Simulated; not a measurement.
# PH₄ (doublet): one geometry, many settings

Aim: run PH₄ (doublet) at one geometry under a spread of methods and options, and see what each costs and gives.

The runs use an electronic-structure code, Gaussian basis; the settings change from run to run.

15 further runs of the same task are left out: 4 that didn't finish, 11 set aside as unsound or not needed.

## 1. The geometry

The geometry is a PBE0/def2-TZVP stationary point (not a proven minimum).

5 atoms, charge 0, spin multiplicity 2.

Atoms are counted from 1 here; the program's logs count them from 0.

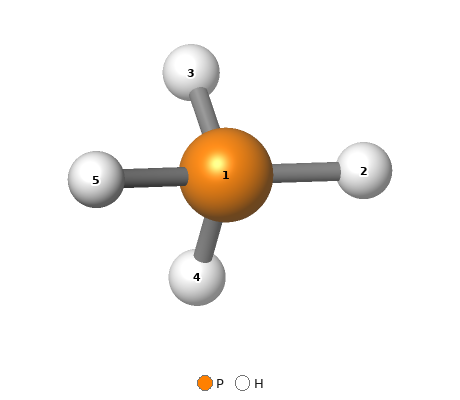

The structure; phosphorus orange, hydrogen white; atoms are numbered from 1 in the order of the file.

## 2. BCCD(T) on ROHF/STO-3G

Contents of in.yaml:

```yaml
crystal:
  periodic: [false, false, false]
  atoms:
    - {symbol: P, position_ang: [0.045627, 0.000000, 0.000000]}
    - {symbol: H, position_ang: [0.161577, 0.000000, -1.514668]}
    - {symbol: H, position_ang: [-0.862630, 1.078238, 0.000000]}
    - {symbol: H, position_ang: [-0.862630, -1.078238, 0.000000]}
    - {symbol: H, position_ang: [0.161577, 0.000000, 1.514668]}
basis:
  gaussian: {orbitals: STO-3G}
magnetization: {spin_polarized: false, initial_magnetization: 1}
correlation: {method: bccd_t, electrons: outside_noble_gas}
output: {forces: true}
```

Started as:

```sh
> dft run in.yaml --threads 1 --pin off --events-out ev --progress --plain --max-ram 2393MiB
```

Log, shortened:

```text
Functional definition: HF
  name "HF"
  cite "Fock, Z. Phys. 61, 126 (1930) doi:10.1007/BF01340294"
  parent pbe
[...]
146 factors; integrals over basis functions are off by at most 1.7e-5 eV
[...]
mean field -9226.26902174 eV, -339.0591327591 hartree, gradient 2.6e-6 eV, S^2 0.750000; 0 other end points of the search recorded, 0 dependent functions left out
[...]
5 core orbitals not correlated: weight in the atoms' cores, before any rotation towards them, 1.000 or more for the frozen orbitals, at most 0.000 for the correlated occupied ones
reference -9226.26902174 eV, -339.0591327591 hartree; 5, 4 occupied and 3, 4 virtual orbitals, 146 factors
second order -1.32852990 eV of doubles, -0.15631741 eV of singles
cycle   1  -1.97710687 eV  change   -4.9e-1 eV  update   6.1e-2
[...]
cycle  10  -2.21532972 eV  change   -2.1e-7 eV  update   6.4e-7
perturbative correction -0.01109224 eV, -0.0004076323 hartree
[...]
Total energy: -9228.49544370 eV, -339.1409522571 hartree
Atom 0 at     0.045627     0.000000     0.000000 Å, force     1.014995    -0.000000    -0.000000 eV/Å
Atom 1 at     0.161577     0.000000    -1.514668 Å, force    -0.418834     0.000000    -0.904564 eV/Å
Atom 2 at    -0.862630     1.078238     0.000000 Å, force    -0.088663    -0.273550     0.000000 eV/Å
Atom 3 at    -0.862630    -1.078238     0.000000 Å, force    -0.088663     0.273550     0.000000 eV/Å
Atom 4 at     0.161577     0.000000     1.514668 Å, force    -0.418834     0.000000     0.904564 eV/Å
Dipole moment:    -0.113227    -0.000000    -0.000000 e Å
```

Wall time 0.24 s (1 thread of Arm Neoverse V2, shared host).

From the report: correlation -2.2264 eV; largest double amplitude 0.12.

## 3. BCCD(T) on UHF/cc-pVDZ

in.yaml, as its differences from that of step 2:

```diff
@@ -9,5 +9,5 @@
 basis:
-  gaussian: {orbitals: STO-3G}
-magnetization: {spin_polarized: false, initial_magnetization: 1}
+  gaussian: {orbitals: cc-pVDZ}
+magnetization: {spin_polarized: true, initial_magnetization: 1}
 correlation: {method: bccd_t, electrons: outside_noble_gas}
-output: {forces: true}
+accuracy: high
```

Same command.

Log, shortened:

```text
Functional definition: HF
  name "HF"
  cite "Fock, Z. Phys. 61, 126 (1930) doi:10.1007/BF01340294"
  parent pbe
[...]
867 factors; integrals over basis functions are off by at most 3.4e-9 eV
[...]
mean field -9332.46525141 eV, -342.9617722173 hartree, gradient 2.1e-8 eV, S^2 0.780156; 0 other end points of the search recorded, 0 dependent functions left out
5 core orbitals not correlated: weight in the atoms' cores, before any rotation towards them, 1.000 or more for the frozen orbitals, at most 0.000 for the correlated occupied ones
reference -9332.46525141 eV, -342.9617722173 hartree; 5, 4 occupied and 28, 29 virtual orbitals, 867 factors
second order -3.88525370 eV of doubles, -0.00000000 eV of singles
cycle   1  -4.53490256 eV  change   -6.5e-1 eV  update   5.9e-2
[...]
cycle  21  -4.76960632 eV  change  -2.4e-10 eV  update  7.6e-10
perturbative correction -0.11453487 eV, -0.0042090787 hartree
Total energy: -9337.34939260 eV, -343.1412610954 hartree
```

It took 1.5 s on 1 thread of Arm Neoverse V2, shared host.

From the report: ⟨S²⟩ of the determinant 0.780 (pure doublet: 0.75); correlation -4.8841 eV; largest double amplitude 0.06.

## 4. MP2 on UHF/cc-pVDZ

in.yaml, as its differences from that of step 3:

```diff
@@ -11,3 +11,2 @@
 magnetization: {spin_polarized: true, initial_magnetization: 1}
-correlation: {method: bccd_t, electrons: outside_noble_gas}
-accuracy: high
+correlation: {method: mp2, electrons: valence}
```

The command is unchanged.

Log:

```text
Functional definition: HF
  name "HF"
  cite "Fock, Z. Phys. 61, 126 (1930) doi:10.1007/BF01340294"
  parent pbe
  exchange = exact_x
  correlation = 0
364 factors; integrals over basis functions are off by at most 1.1e-3 eV
mean field evaluation 1: about -9331.6754 eV, gradient 7.7e0 eV
mean field evaluation 2: about -9331.6972 eV, gradient 7.7e0 eV
mean field evaluation 4: about -9332.4540 eV, gradient 7.5e-1 eV
mean field evaluation 8: about -9332.4652 eV, gradient 1.9e-3 eV
mean field -9332.46522820 eV, -342.9617713644 hartree, gradient 1.6e-6 eV, S^2 0.780156; 0 other end points of the search recorded, 0 dependent functions left out
5 core orbitals not correlated: weight in the atoms' cores, before any rotation towards them, 1.000 or more for the frozen orbitals, at most 0.000 for the correlated occupied ones
reference -9332.46522820 eV, -342.9617713644 hartree; 5, 4 occupied and 28, 29 virtual orbitals, 364 factors
second order -3.88522099 eV of doubles, -0.00000000 eV of singles
Total energy: -9336.35044920 eV, -343.1045506024 hartree
```

Run time: 0.18 s. Hardware: 1 thread of Arm Neoverse V2, shared host.

From the report: ⟨S²⟩ of the determinant 0.780 (pure doublet: 0.75).

## 5. BCCD on UHF/cc-pVDZ

in.yaml, as its differences from that of step 4:

```diff
@@ -11,2 +11,3 @@
 magnetization: {spin_polarized: true, initial_magnetization: 1}
-correlation: {method: mp2, electrons: valence}
+correlation: {method: bccd, electrons: all}
+scf: {lower_state_search: full}
```

The command is unchanged.

Log, shortened:

```text
Functional definition: HF
  name "HF"
  cite "Fock, Z. Phys. 61, 126 (1930) doi:10.1007/BF01340294"
  parent pbe
[...]
364 factors; integrals over basis functions are off by at most 1.1e-3 eV
[...]
mean field -9332.46522820 eV, -342.9617713644 hartree, gradient 1.6e-6 eV, S^2 0.780156; 3 other end points of the search recorded, 0 dependent functions left out
reference -9332.46522820 eV, -342.9617713644 hartree; 10, 9 occupied and 28, 29 virtual orbitals, 364 factors
second order -4.10754532 eV of doubles, -0.00000000 eV of singles
cycle   1  -4.74278897 eV  change   -6.4e-1 eV  update   5.9e-2
[...]
cycle  10  -4.97638868 eV  change   -3.1e-6 eV  update   5.9e-6
Total energy: -9337.44161688 eV, -343.1446502753 hartree
```

Wall time 0.93 s (1 thread of Arm Neoverse V2, shared host).

From the report: ⟨S²⟩ of the determinant 0.780 (pure doublet: 0.75); correlation -4.9764 eV; largest double amplitude 0.06.

## 6. CCSDT(Q)/B on ROHF/def2-mTZVP

in.yaml, as its differences from that of step 5:

```diff
@@ -9,5 +9,4 @@
 basis:
-  gaussian: {orbitals: cc-pVDZ}
-magnetization: {spin_polarized: true, initial_magnetization: 1}
-correlation: {method: bccd, electrons: all}
-scf: {lower_state_search: full}
+  gaussian: {orbitals: def2-mTZVP}
+magnetization: {spin_polarized: false, initial_magnetization: 1}
+correlation: {method: ccsdt_q_b, electrons: outside_noble_gas}
```

Same command.

Log, shortened:

```text
Functional definition: HF
  name "HF"
  cite "Fock, Z. Phys. 61, 126 (1930) doi:10.1007/BF01340294"
  parent pbe
[...]
591 factors; integrals over basis functions are off by at most 2.2e-7 eV
[...]
mean field -9332.18158130 eV, -342.9513475329 hartree, gradient 1.4e-6 eV, S^2 0.750000; 0 other end points of the search recorded, 0 dependent functions left out
5 core orbitals not correlated: weight in the atoms' cores, before any rotation towards them, 1.000 or more for the frozen orbitals, at most 0.000 for the correlated occupied ones
reference -9332.18158130 eV, -342.9513475329 hartree; 5, 4 occupied and 24, 25 virtual orbitals, 591 factors
second order -3.09373995 eV of doubles, -0.09049940 eV of singles
cycle   1  -3.71773407 eV  change   -5.3e-1 eV  update   6.8e-2
[...]
cycle  15  -4.10476705 eV  change   -6.3e-8 eV  update   1.4e-7
perturbative correction -0.00092618 eV, -0.0000340363 hartree
Total energy: -9336.28727453 eV, -343.1022289760 hartree
```

Run time: 5.5 s. Hardware: 1 thread of Arm Neoverse V2, shared host.

From the report: correlation -4.1057 eV; T1 0.025; largest double amplitude 0.06.

## 7. CCSDT(Q) on ROHF/cc-pVDZ

in.yaml, as its differences from that of step 6:

```diff
@@ -9,4 +9,4 @@
 basis:
-  gaussian: {orbitals: def2-mTZVP}
+  gaussian: {orbitals: cc-pVDZ, fitting: {mean_field: def2-universal-jkfit}}
 magnetization: {spin_polarized: false, initial_magnetization: 1}
-correlation: {method: ccsdt_q_b, electrons: outside_noble_gas}
+correlation: {method: ccsdt_q, electrons: valence}
```

Same command.

Log, shortened:

```text
Functional definition: HF
  name "HF"
  cite "Fock, Z. Phys. 61, 126 (1930) doi:10.1007/BF01340294"
  parent pbe
[...]
200 factors; integrals over basis functions are off by at most 4.6e-1 eV
[...]
mean field -9332.26344927 eV, -342.9543561252 hartree, gradient 1.8e-6 eV, S^2 0.750000; 0 other end points of the search recorded, 0 dependent functions left out
[...]
5 core orbitals not correlated: weight in the atoms' cores, before any rotation towards them, 1.000 or more for the frozen orbitals, at most 0.000 for the correlated occupied ones
reference -9332.26344927 eV, -342.9543561252 hartree; 5, 4 occupied and 28, 29 virtual orbitals, 200 factors
second order -3.99057349 eV of doubles, -0.09971018 eV of singles
cycle   1  -4.73379871 eV  change   -6.4e-1 eV  update   6.5e-2
[...]
cycle  14  -5.10796537 eV  change    1.1e-6 eV  update   2.6e-7
perturbative correction -0.00395898 eV, -0.0001454899 hartree
Total energy: -9337.37537362 eV, -343.1422158802 hartree
```

Wall time 6 s (1 thread of Arm Neoverse V2, shared host).

From the report: correlation -5.1119 eV; T1 0.023; largest double amplitude 0.06.

## 8. The runs in one table

Where basis and cores are those of an earlier UCCSDT(Q)/cc-pVDZ run (-9337.3747 eV), and the state is the same kind, the miss against it is given.

```
                        level         correlated  functions  energy (eV)  from UCCSDT(Q) (meV)    time
       BCCD(T) on ROHF/STO-3G  outside noble gas         13   -9228.4954                        0.24 s
       BCCD(T) on UHF/cc-pVDZ  outside noble gas         38   -9337.3494                  25.3   1.5 s
           MP2 on UHF/cc-pVDZ            valence         38   -9336.3504                1024.3  0.18 s
          BCCD on UHF/cc-pVDZ                all         38   -9337.4416                        0.93 s
CCSDT(Q)/B on ROHF/def2-mTZVP  outside noble gas         34   -9336.2873                         5.5 s
     CCSDT(Q) on ROHF/cc-pVDZ            valence         38   -9337.3754                  -0.7     6 s
```

## 9. Results

```
quantity                          value
    runs                              6
quickest     MP2 on UHF/cc-pVDZ, 0.18 s
 slowest  CCSDT(Q) on ROHF/cc-pVDZ, 6 s
```

What this shows: Total energies in different bases, with other cores or another treatment of relativity can't be set against each other. CCSDT(Q) on ROHF/cc-pVDZ took 33 times as long as MP2 on UHF/cc-pVDZ; the jobs differ in more than the method. Among the correlated runs with a miss given, it spans -1 to +1024 meV.
